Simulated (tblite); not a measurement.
System: TiRh, space group P4/mmm (No. 123).

Structure:
```
CELL_PARAMETERS angstrom
2.98800 0.00000 0.00000
0.00000 2.98800 0.00000
0.00000 0.00000 3.35000
ATOMIC_POSITIONS crystal
Rh 0.00000 0.00000 0.00000
Ti 0.50000 0.50000 0.50000
```

How it was computed, with tblite 0.8.0: tight-binding or semiempirical theory, no spin polarisation; energies at scaled volumes of the given cell, shape and fractions fixed, counted from the fit's minimum, third-order Birch-Murnaghan fit. Level: GFN1-xTB.

- k mesh: 1×1×1
- occupations: Fermi–Dirac
- smearing width: 0.05 eV
- potentials: the method's own minimal valence basis
- fixed cell moment: 0.037 μB
- program settings: supercell 3,3,3

What does the calculation give for the energy against volume? The volume takes the values 14.06, 14.36, 14.66, 14.95, 15.25, 15.55, 15.85 Å³/atom.

A third-order Birch–Murnaghan fit gives V0 = 14.32 Å³/atom, B0 = 176 GPa and B′ = 5.1. The energy is 2.66 meV/atom at volume 14.06 Å³/atom and 73.34 meV/atom at 15.85 Å³/atom; the lowest computed point is at volume 14.36 Å³/atom (0.06 meV/atom), in a single well.

```tsv
volume (Å³/atom)	energy (meV/atom)
14.06	2.66
14.36	0.06
14.66	4.20
14.95	14.28
15.25	29.56
15.55	49.44
15.85	73.34
```

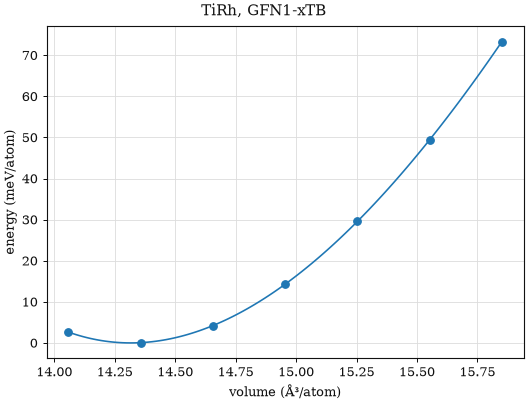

Note: gamma point supercell; shape and atomic fractions are frozen while scaling, which makes layered, chain and framework solids too stiff.

Timing: 7 timed runs behind this needed 5.7 to 41 s of wall time each (median 5.8 s), on one thread of Arm Neoverse V2. The hosts were shared, so the times are rough.
